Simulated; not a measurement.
**Run report: GdSF, single-point calculation**

The run: single-point calculation of GdSF (P4/nmm, 6 atoms in the cell). Method and program: DFT, PBE, plane waves, PAW, Ueff = 6 eV on Gd f, spin-polarised.

The structure derives from an entry of the Crystallography Open Database. Figures and captions count atoms from 1; the log counts them from 0 in places.

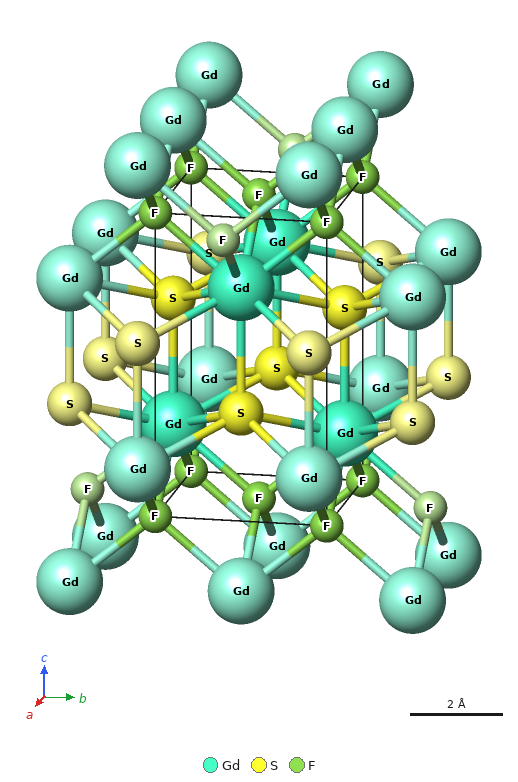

Fig. 1: The structure as given in the input (ball-and-stick view of the cell of the calculation, seen slightly off an axis; neighbours outside the cell are drawn fainter).

**The input**
```yaml
crystal:
  lattice:
    - [3.824902594752, -3.965919984633e-35, 0.0]
    - [-3.965919984633e-35, 3.824902594752, 0.0]
    - [0.0, 0.0, 6.870104263806]
  atoms:
    - { symbol: Gd, position: [0.5, -4.911065347079e-38, 0.2306135938039], spin: 7.0 }
    - { symbol: Gd, position: [0.0, 0.5, 0.7693864061961], spin: 7.0 }
    - { symbol: S, position: [0.5, -4.911065347079e-38, 0.6441926472523] }
    - { symbol: S, position: [0.0, 0.5, 0.3558073527477] }
    - { symbol: F, position: [0.0, 4.911065347079e-38, 1.124154546371e-34] }
    - { symbol: F, position: [0.5, 0.5, -1.124154546371e-34] }
  symmetry: { detect: false }
basis:
  ecutwfc: 420
  ecutrho_ratio: 4
kpoints:
  mp_grid: { grid: [6, 6, 4] }
hamiltonian:
  xc: pbe
  hubbard: { sites: [{ species: Gd, l: f, u_eff: 6.0 }] }
scf:
  occupations: { method: methfessel_paxton, width: 0.025 }
output:
  forces: true
  stress: true
magnetization:
  spin_polarized: true
```

Machine: 8 threads of Arm Neoverse V2, 24 GiB of memory available, shared host.

Run as:
```bash
dft run input.yaml --threads 8 --pin off --max-ram 12288MiB --backend cpu --events-out ev --progress --plain --runs-dir out
```

**What the program printed**
```
Gd: projections on atomic orbitals take those of the free atom [Kr 4d10] 4f7 5s2 5p6 5d1 6s2, of charge +0.00 (hamiltonian.pseudopotentials.projection_atoms); the dataset's partial waves leave at most 2.5e-4 of an orbital's norm unspanned inside its sphere
S: projections on atomic orbitals take those of the free atom [Ne] 3s2 3p4, of charge +0.00 (hamiltonian.pseudopotentials.projection_atoms); the dataset's partial waves leave at most 1.6e-7 of an orbital's norm unspanned inside its sphere
F: projections on atomic orbitals take those of the free atom [He] 2s2 2p5, of charge +0.00 (hamiltonian.pseudopotentials.projection_atoms); the dataset's partial waves leave at most 1.6e-8 of an orbital's norm unspanned inside its sphere
Engine: dft, aarch64-unknown-linux-gnu
Pseudopotentials: kind: paw
Pseudopotential: Gd, paw, valence charge 18, recommended cutoff 420 eV (normal), Gd.paw
Pseudopotential: S, paw, valence charge 6, recommended cutoff 420 eV (normal), S.paw
Pseudopotential: F, paw, valence charge 7, recommended cutoff 420 eV (normal), F.paw
Functional definition: PBE
  parameter kappa = 0.804
  parameter beta = 0.06672455060314922
  exchange = pbe_x(kappa = kappa, mu = beta*pi^2/3)
  correlation = pbe_c(beta = beta)
Crystal: 6 atoms, lattice volume = 100.509 Å³
Basis set: ecut = 420 eV, 1951 PW (Γ), exchange–correlation on 54×54×96 points (8 copies of the dense FFT grid, shifted against one another)
Bands: 48, of which v1, the nominal top of the filled ones, is band 31 counted from 1 (30 counted from 0)
Symmetry: 1 space group operations
k-points: 76 of 144 (time reversal used)
Non-local potential: Gd, projectors of the file, l = 0: 3, l = 1: 2, l = 2: 2, l = 3: 3
Non-local potential: S, projectors of the file, l = 0: 2, l = 1: 2, l = 2: 2
Non-local potential: F, projectors of the file, l = 0: 2, l = 1: 2, l = 2: 1
PAW form: soft (Blöchl's): semilocal exchange-correlation on the pseudo side does not see the compensation charge
PAW one-centre angular grid: Gd, 590 points (default); XC on 64 Gauss nodes
PAW one-centre angular grid: S, 110 points (default); XC on 64 Gauss nodes
PAW one-centre angular grid: F, 110 points (default); XC on 64 Gauss nodes
Initial density: superposition of atomic densities (chi_scale 0.1, normalization cell, long waves kept (reshape's long-wave potential 0.91 eV rms))
Initial wavefunctions: pseudopotential atomic-orbital guess
Functional: x = pbe(κ = 0.804, μ = 0.2195149727645171), c = pbe(β = 0.06672455060314922)
SCF iter   1: F=—  HF=-22130.544772 eV  |F-HF|=—  |Δ(HF+E_count)|=         —  Δρ=2.56e-1 (↑2.56e-1 ↓2.41e-1)  dr2=4.45e2  dr2_m=5.83e-1  M=14.495 μB ∫|m|=14.824 μB  β_m=0.30  ethr=3.10e-3  ⟨swp⟩=5.8  Hψ=28807  notcnv=0  defer=239
preconditioner: auto → Kerker (q_TF=auto, 2.517 Å⁻¹)  [metal: Δε(μ)=0.016 eV  Ē_g=12.514 eV  σ=0.025 eV  W_gap=0.47  n_scr=36 (ndim 8)  ℏωp=28.2 eV  f_vac=0.000  D(μ)=4.24/eV (n_scr^D=38)]
spin=Collinear: Kerker preconditioning applied to the charge; magnetization (m = ρ↑ − ρ↓) channel mixes plain (no charge-response kernel on spin).
SCF iter   2: F=—  HF=-22101.844858 eV  |F-HF|=—  |Δ(HF+E_count)|=    2.87e1  Δρ=6.48e-2 (↑6.25e-2 ↓6.48e-2)  dr2=1.77e1  dr2_m=5.53e-1  M=14.000 μB ∫|m|=14.033 μB  β_m=0.29  ethr=3.10e-3  ⟨swp⟩=3.9  Hψ=25086  notcnv=0
preconditioner: auto → Resta (q_TF=auto, 2.517 Å⁻¹)  ε∞=4.7  [insulator: Δε(μ)=2.121 eV  Ē_g=14.622 eV  σ=0.025 eV  W_gap=1.00  n_scr=36 (ndim 8)  ℏωp=28.2 eV  f_vac=0.000  D(μ)=0.00/eV (n_scr^D=0)  ε∞_Penn≈4.7]
spin=Collinear: Resta preconditioning applied to the charge; magnetization (m = ρ↑ − ρ↓) channel mixes plain (no charge-response kernel on spin).
SCF iter   3: F=—  HF=-22099.293371 eV  |F-HF|=—  |Δ(HF+E_count)|=    2.55e0  Δρ=3.64e-2 (↑3.47e-2 ↓3.64e-2)  dr2=8.74e0  dr2_m=3.40e-1  M=14.000 μB ∫|m|=14.071 μB  β_m=0.53  ethr=3.10e-3  ⟨swp⟩=2.1  Hψ=14438  notcnv=0
SCF iter   4: F=—  HF=-22097.750146 eV  |F-HF|=—  |Δ(HF+E_count)|=    1.54e0  Δρ=1.94e-2 (↑1.94e-2 ↓1.82e-2)  dr2=2.24e0  dr2_m=7.61e-3  M=14.000 μB ∫|m|=14.239 μB  β_m=0.61  ethr=3.10e-3  ⟨swp⟩=3.5  Hψ=16888  notcnv=0
SCF iter   5: F=—  HF=-22097.423488 eV  |F-HF|=—  |Δ(HF+E_count)|=   3.27e-1  Δρ=9.11e-3 (↑9.11e-3 ↓8.23e-3)  dr2=6.93e-1  dr2_m=1.02e-3  M=14.000 μB ∫|m|=14.270 μB  β_m=0.75  ethr=3.10e-3  ⟨swp⟩=2.7  Hψ=11093  notcnv=0
SCF iter   6: F=—  HF=-22097.282643 eV  |F-HF|=—  |Δ(HF+E_count)|=   1.41e-1  Δρ=5.01e-3 (↑5.01e-3 ↓4.69e-3)  dr2=1.55e-1  dr2_m=2.83e-3  M=14.000 μB ∫|m|=14.292 μB  β_m=0.86  ethr=1.12e-3  ⟨swp⟩=3.5  Hψ=13729  notcnv=0
SCF iter   7: F=—  HF=-22097.256776 eV  |F-HF|=—  |Δ(HF+E_count)|=   2.59e-2  Δρ=2.67e-3 (↑2.67e-3 ↓2.48e-3)  dr2=5.28e-2  dr2_m=3.75e-5  M=14.000 μB ∫|m|=14.286 μB  β_m=0.83  ethr=2.51e-4  ⟨swp⟩=3.2  Hψ=12605  notcnv=0
SCF iter   8: F=—  HF=-22097.245782 eV  |F-HF|=—  |Δ(HF+E_count)|=   1.10e-2  Δρ=1.55e-3 (↑1.55e-3 ↓1.42e-3)  dr2=1.91e-2  dr2_m=2.30e-5  M=14.000 μB ∫|m|=14.286 μB  β_m=0.85  ethr=8.52e-5  ⟨swp⟩=3.2  Hψ=11833  notcnv=0
SCF iter   9: F=—  HF=-22097.242144 eV  |F-HF|=—  |Δ(HF+E_count)|=   3.64e-3  Δρ=9.75e-4 (↑9.75e-4 ↓9.36e-4)  dr2=7.21e-3  dr2_m=1.95e-5  M=14.000 μB ∫|m|=14.286 μB  β_m=0.84  ethr=3.08e-5  ⟨swp⟩=3.1  Hψ=10994  notcnv=0
SCF iter  10: F=—  HF=-22097.239929 eV  |F-HF|=—  |Δ(HF+E_count)|=   2.21e-3  Δρ=1.85e-4 (↑1.85e-4 ↓1.17e-4)  dr2=7.29e-5  dr2_m=3.57e-6  M=14.000 μB ∫|m|=14.286 μB  β_m=0.76  ethr=1.16e-5  ⟨swp⟩=3.3  Hψ=14066  notcnv=0
SCF iter  11: F=—  HF=-22097.239948 eV  |F-HF|=—  |Δ(HF+E_count)|=   1.81e-5  Δρ=7.25e-5 (↑7.25e-5 ↓4.82e-5)  dr2=1.07e-5  dr2_m=3.81e-7  M=14.000 μB ∫|m|=14.286 μB  β_m=0.88  ethr=1.18e-7  ⟨swp⟩=2.0  Hψ=12817  notcnv=0
Initial density: handed on by an earlier stage of this run
iter 1 solved again at ethr=3.64e-8 eV; its pass at ethr=1.61e-6 eV (dr2=2.26e-5 eV) is discarded
SCF iter   1: F=—  HF=-22097.239963 eV  |F-HF|=—  |Δ(HF+E_count)|=         —  Δρ=7.44e-5 (↑7.44e-5 ↓5.46e-5)  dr2=1.10e-5  dr2_m=8.06e-7  M=14.000 μB ∫|m|=14.285 μB  ethr=3.64e-8  ⟨swp⟩=2.5  Hψ=53580  notcnv=0
iteration 1: the SCF starts in the orbital order of the open f shells that the search before it chose, by its bands or by converging an SCF in each of two, with that order's moments; no other order was found more than 0.2 meV higher (one found slightly lower counts as degenerate)
preconditioner: auto → Resta (q_TF=auto, 2.517 Å⁻¹)  ε∞=4.7  [insulator: Δε(μ)=0.974 eV  Ē_g=14.742 eV  σ=0.025 eV  W_gap=1.00  n_scr=36 (ndim 8)  ℏωp=28.2 eV  f_vac=0.000  D(μ)=-0.00/eV (n_scr^D=0)  ε∞_Penn≈4.7]
spin=Collinear: Resta preconditioning applied to the charge; magnetization (m = ρ↑ − ρ↓) channel mixes plain (no charge-response kernel on spin).
SCF iter   2: F=—  HF=-22097.239979 eV  |F-HF|=—  |Δ(HF+E_count)|=   1.63e-5  Δρ=4.47e-5 (↑4.47e-5 ↓3.80e-5)  dr2=7.56e-6  dr2_m=3.35e-8  M=14.000 μB ∫|m|=14.284 μB  β_m=0.30  ethr=1.77e-8  ⟨swp⟩=2.0  Hψ=12004  notcnv=0
SCF iter   3: F=—  HF=-22097.239978 eV  |F-HF|=—  |Δ(HF+E_count)|=   1.77e-6  S|Δr|=    0.00e0  Δρ=1.77e-5 (↑1.77e-5 ↓1.49e-5)  dr2=2.12e-6  dr2_m=7.84e-9  M=14.000 μB ∫|m|=14.284 μB  β_m=0.40  ethr=1.22e-8  ⟨swp⟩=2.3  Hψ=9302  notcnv=0
SCF iter   4: F=—  HF=-22097.239977 eV  |F-HF|=—  |Δ(HF+E_count)|=   5.39e-7  S|Δr|=    0.00e0  Δρ=4.36e-6 (↑3.94e-6 ↓4.36e-6)  dr2=2.07e-7  dr2_m=2.02e-9  M=14.000 μB ∫|m|=14.284 μB  β_m=0.53  ethr=3.43e-9  ⟨swp⟩=2.0  Hψ=9120  notcnv=0
SCF iter   5: F=-22097.239977 eV  HF=-22097.239977 eV  |F-HF|=2.10e-9  |Δ(HF+E_count)|=   4.08e-8  S|Δr|=    0.00e0  Δρ=1.84e-6 (↑1.84e-6 ↓1.54e-6)  dr2=1.05e-8  dr2_m=3.92e-10  M=14.000 μB ∫|m|=14.284 μB  ethr=1.61e-10  ⟨swp⟩=4.1  Hψ=20650  notcnv=0
SCF 1 converged in 5 iterations: F = -22097.239977 eV  dr2 = 1.05e-8
  greatest PAW one-centre occupation: 0.999 electrons in one spin orbital (limit 2), on the Gd atom at site 1 (counted from 0), in its partial waves of l = 0
this state was not tested for a lower state beside it, because cold or Methfessel-Paxton smearing, or corrected tetrahedra, fill the levels in a way that the test cannot read (fill_not_monotonic; see scf.lower_state_search)
SCF converged after 16 iterations (11 of them in the search for the orbital order of the open f shells)
Magnetization: 14.0000 μB (38.0000 up, 24.0000 down)
Absolute magnetization: 14.2844 μB (∫|ρ↑−ρ↓|, with the PAW one-centre terms)
Spin contamination: 0.0192 ħ² per cell (⟨S²⟩ above its minimum at these occupations)
Per-site moments (μB) at R_I (Å): [(6.924246149839608, 1.0244295617311416), (6.924246018328908, 1.0244295617311416), (-0.0537340441146661, 1.170708278828513), (-0.05373436962684858, 1.170708278828513), (-0.007576860778190999, 1.0244295617311416), (-0.007576936840875155, 1.0244295617311416)]
Free energy (F): -22097.239977 eV
Harris-Foulkes:  -22097.239977 eV  (|F-HF|=2.10e-9)
Internal energy: -22097.239977 eV  (E = F + TS)
E sigma→0 (E₀):  -22097.239977 eV
Fermi energy:    11.666933 eV
Step filling:    the computed levels leave a gap of 0.9739 eV = 39.0 smearing widths at the electron count; against every level under it full and every level over it empty, smearing changes F+E_penalty+E_count by +1.18e-166 meV and its σ→0 estimate by -2.22e-164 meV
--- Per-component energies (eV) ---
  E_band       = -59.379484
  E_kinetic    = 1438.646428
  E_local      = -5551.541798  (includes V_loc(G=0)·N_el)
  E_nonlocal   = 775.376431
  E_hartree    = 2279.125344
  E_xc         = -826.446244
  E_vxc        = -893.211726  (∫ρ·V_xc dr)
  E_hubbard    = 0.236495  (on-site DFT+U / exact-exchange correction)
  E_vhub       = -41.729750  (the Hubbard potential's part of the band-sum identity)
  E_paw        = -14497.342703  (= ΣΔE_a)
  E_vpaw       = -345.176494  (= ΣTr[D̂ρ^β])
  E_aug_tail   = 0.004115  (compensation charges beyond the density's cutoff)
  E_ewald      = -5715.298046
  E_smearing   = 0.000000  (= −TS)
  E_closure    = -0.000000  (closes the sum)
  Σ components = -22097.239977   (vs F -22097.239977, Δ=0.00e0)
--- Forces (eV/Å), atoms counted from 1 ---
  atom   1  Gd    -0.00000004    -0.00000004    -0.00514339
  atom   2  Gd     0.00000002     0.00000004     0.00514781
  atom   3  S     -0.00000001    -0.00000000    -0.00107377
  atom   4  S      0.00000002     0.00000001     0.00106993
  atom   5  F     -0.00000001     0.00000003    -0.00000370
  atom   6  F      0.00000001    -0.00000003    -0.00000366
  max |Σ_I F_I| component: 6.78e-6 eV/Å
--- Stress (GPa, compression-positive) ---
        2.606920       0.000000       0.000000
        0.000000       2.606920      -0.000000
        0.000000      -0.000000       2.682537
  P = ⅓ Tr σ = 2.6321 GPa (26.321 kbar)
Occupation matrices written to [file]
```

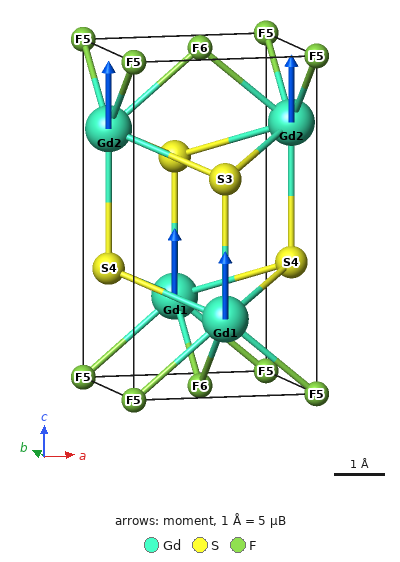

Fig. 2: Magnetic moments of the sites as blue arrows (ball-and-stick view of the cell of the calculation, seen slightly off an axis; atoms are numbered from 1 in the order of the input); small moments hardly show. The run is collinear, so the axis drawn is arbitrary. Site moments: Gd1, Gd2 (6.92 μB); S3, S4 (−0.05 μB). They are counted near the atoms and needn't add up to the moment of the cell.

**Key numbers**

| quantity | value |
| --- | --- |
| outcome | converged |
| space group (tolerance 0.01 Å) | P4/nmm (129) |
| electrons treated | 62 |
| free energy | −22097.2400 eV |
| Fermi energy | 11.667 eV |
| net moment of the cell | 14.00 μB |
| integrated absolute moment | 14.28 μB |
| pressure | 2.63 GPa |
| largest force (length of the vector) | 0.005 eV/Å |
| wall time | 22 s (CPU time 2.7 min) |
| peak memory | 1 GiB |

**Notes**

Settings chosen away from the usual ones: crystal.symmetry = {"detect": false}, scf.occupations.method = "methfessel_paxton", scf.occupations.width = 0.025. Notes on the run: the state was not tested for a lower one. DFT+U on an f shell has many self-consistent states, and spin–orbit coupling is left out here.
